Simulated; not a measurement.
**Single-point calculation, with input and output: C6H14Cl4In2O2 (charge −3)**

System: C6H14Cl4In2O2, charge −3, multiplicity 2.
Method: UKS BLYP/def2-mTZVPP.

Some settings of this run were made unusual or wrong on purpose. The geometry comes from this level: PBE-D4/def2-SVP.

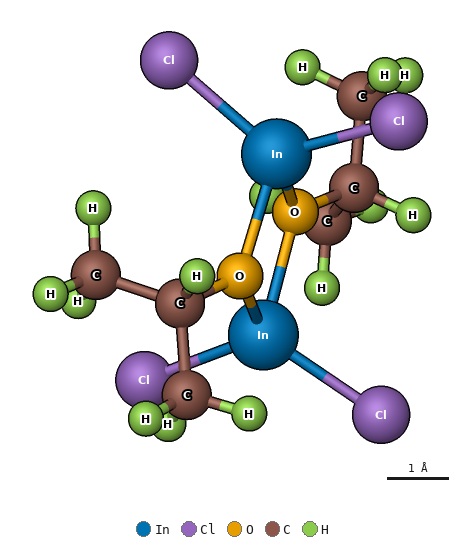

Figure 1. The structure as given in the input (ball-and-stick view, seen at a tilt). Sticks mark near contacts.

### Input file
```yaml
crystal:
  periodic: [false, false, false]
  atoms:
    - {symbol: In, position_ang: [0.933300, 0.720766, 1.434874]}
    - {symbol: Cl, position_ang: [1.896136, 2.813367, 0.924084]}
    - {symbol: Cl, position_ang: [1.326222, -0.292600, 3.526930]}
    - {symbol: O, position_ang: [1.054533, -0.674546, -0.193577]}
    - {symbol: C, position_ang: [2.066695, -1.696441, -0.357602]}
    - {symbol: C, position_ang: [2.125276, -2.079824, -1.831662]}
    - {symbol: C, position_ang: [3.389042, -1.160074, 0.178425]}
    - {symbol: In, position_ang: [-1.010050, -0.923082, -0.740646]}
    - {symbol: Cl, position_ang: [-1.736388, -3.066901, -0.083462]}
    - {symbol: Cl, position_ang: [-1.586008, -0.029823, -2.848459]}
    - {symbol: O, position_ang: [-1.124696, 0.533945, 0.837727]}
    - {symbol: C, position_ang: [-2.172752, 1.531130, 0.936158]}
    - {symbol: C, position_ang: [-1.882935, 2.718329, 0.023373]}
    - {symbol: C, position_ang: [-3.502347, 0.850308, 0.631880]}
    - {symbol: H, position_ang: [1.765663, -2.587004, 0.241677]}
    - {symbol: H, position_ang: [2.871849, -2.881336, -2.000099]}
    - {symbol: H, position_ang: [1.145614, -2.467793, -2.183284]}
    - {symbol: H, position_ang: [2.396467, -1.202948, -2.453492]}
    - {symbol: H, position_ang: [4.197809, -1.906870, 0.050852]}
    - {symbol: H, position_ang: [3.316631, -0.946744, 1.266514]}
    - {symbol: H, position_ang: [3.682467, -0.233343, -0.356624]}
    - {symbol: H, position_ang: [-2.175950, 1.865610, 1.998892]}
    - {symbol: H, position_ang: [-2.665796, 3.495670, 0.134632]}
    - {symbol: H, position_ang: [-0.904915, 3.180270, 0.265515]}
    - {symbol: H, position_ang: [-1.863903, 2.394969, -1.038014]}
    - {symbol: H, position_ang: [-3.656283, -0.031976, 1.283865]}
    - {symbol: H, position_ang: [-4.348724, 1.549278, 0.784595]}
    - {symbol: H, position_ang: [-3.536946, 0.527661, -0.433052]}
basis:
  gaussian: {orbitals: def2-mTZVPP, fitting: {mean_field: def2-universal-jkfit}, nuclear_model: gaussian}
total_charge: -3
magnetization: {spin_polarized: true, initial_magnetization: 1}
hamiltonian: {xc: {name: BLYP}}
scf: {lower_state_search: full}
```

Machine: 2 CPU threads, shared host.

Command:
```bash
dft run in.yaml --threads 2 --pin off --events-out ev --progress --plain --max-ram 32768MiB --backend cuda --devices 0, --max-vram 18GiB
```

### The program's output
```
Functional definition: BLYP
  name "BLYP"
  cite "Becke, Phys. Rev. A 38, 3098 (1988) doi:10.1103/PhysRevA.38.3098"
  cite "Lee, Yang & Parr, Phys. Rev. B 37, 785 (1988) doi:10.1103/PhysRevB.37.785"
  parameter beta = 0.0042
  parameter a = 0.04918
  parameter b = 0.132
  parameter c = 0.2533
  parameter d = 0.349
  exchange = b88_x(beta = beta)
  correlation = lyp_c(a = a, b = b, c = c, d = d)
1804 factors; integrals over basis functions are off by at most 8.7e-1 eV
mean field evaluation 1: about -70965.4943 eV, gradient 5.7e1 eV
mean field evaluation 2: about -70965.4927 eV, gradient 5.7e1 eV
mean field evaluation 4: about -70976.8695 eV, gradient 2.2e1 eV
mean field evaluation 8: about -70980.5530 eV, gradient 2.7e0 eV
mean field evaluation 16: about -70980.5893 eV, gradient 4.6e-3 eV
mean field evaluation 32: about -70979.5679 eV, gradient 2.1e0 eV
mean field evaluation 64: about -70979.2375 eV, gradient 1.7e0 eV
mean field evaluation 96: about -70963.3033 eV, gradient 5.8e1 eV
mean field evaluation 128: about -70979.1867 eV, gradient 9.7e0 eV
mean field evaluation 160: about -70918.8207 eV, gradient 1.2e2 eV
mean field evaluation 192: about -70980.1593 eV, gradient 8.6e0 eV
mean field evaluation 224: about -70980.5889 eV, gradient 2.6e-1 eV
mean field evaluation 256: about -70980.5893 eV, gradient 3.3e-3 eV
mean field -70980.58929747 eV, -2608.4885443104 hartree, gradient 2.4e-5 eV, S^2 0.751758; 12 other end points of the search recorded, 0 dependent functions left out
reference -70980.58988039 eV, -2608.4885657324 hartree; 90, 89 occupied and 322, 323 virtual orbitals, 1804 factors
Total energy: -70980.58988039 eV, -2608.4885657324 hartree
```

### Outcome

| quantity | value |
| --- | --- |
| outcome | converged |
| total energy | −70980.5899 eV |
| ⟨S²⟩ | 0.752 |
| SCF solution under orbital rotations | stable |
| wall time | 40 s (CPU time 49 s) |
| peak memory | 1.2 GiB |

### What went wrong

The input was spoiled on purpose: charge. The run converged all the same; its numbers are those of the faulty input and shouldn't be used.

Hardware: one NVIDIA H100 GPU, with 2 threads of AMD EPYC 7R13. The machine and GPU were shared, and the program was a development build.
